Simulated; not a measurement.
# Which phonons couple to the electrons of Tl

Tl (space group P6₃/mmc, No. 194); a = 3.623 Å and c = 5.516 Å. Computed with PBE: phonons by linear response on 3 × 3 × 2 wavevectors.

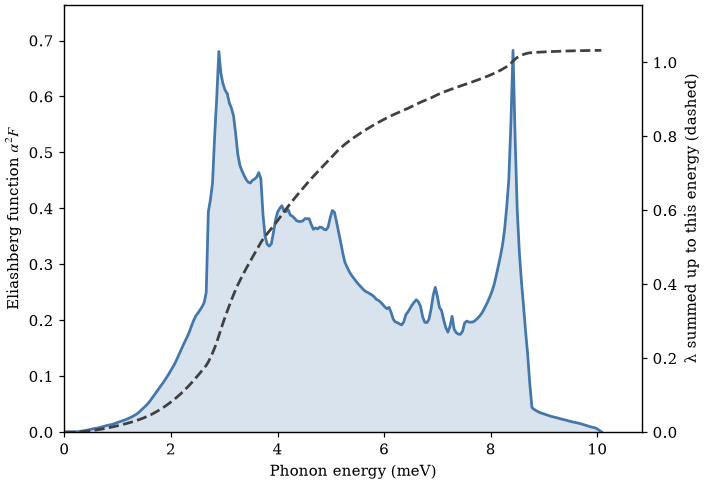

α²F counts the phonons at each energy, weighted by how strongly they scatter electrons at the Fermi level; λ is twice the integral of α²F(ω)/ω. The dashed line ends at λ = 1.03. Phonons under 3.7 meV supply half of it. The logarithmic mean of the phonon energies, weighted by the coupling, is 3.7 meV. With μ* = 0.1 for the Coulomb repulsion the Allen–Dynes formula turns these numbers into a superconducting transition near 3.3 K, an estimate that depends strongly on λ and μ*.

Spin–orbit coupling is left out; with Tl in the crystal it can change these values noticeably.

The run (DFPT phonons and electron-phonon coupling, PBE, Tl, 2 atoms, k-mesh 12×12×8, cutoff 816.3 eV, q-mesh 3×3×2) took 7.2 min on 4 threads of Arm Neoverse V2, shared host.
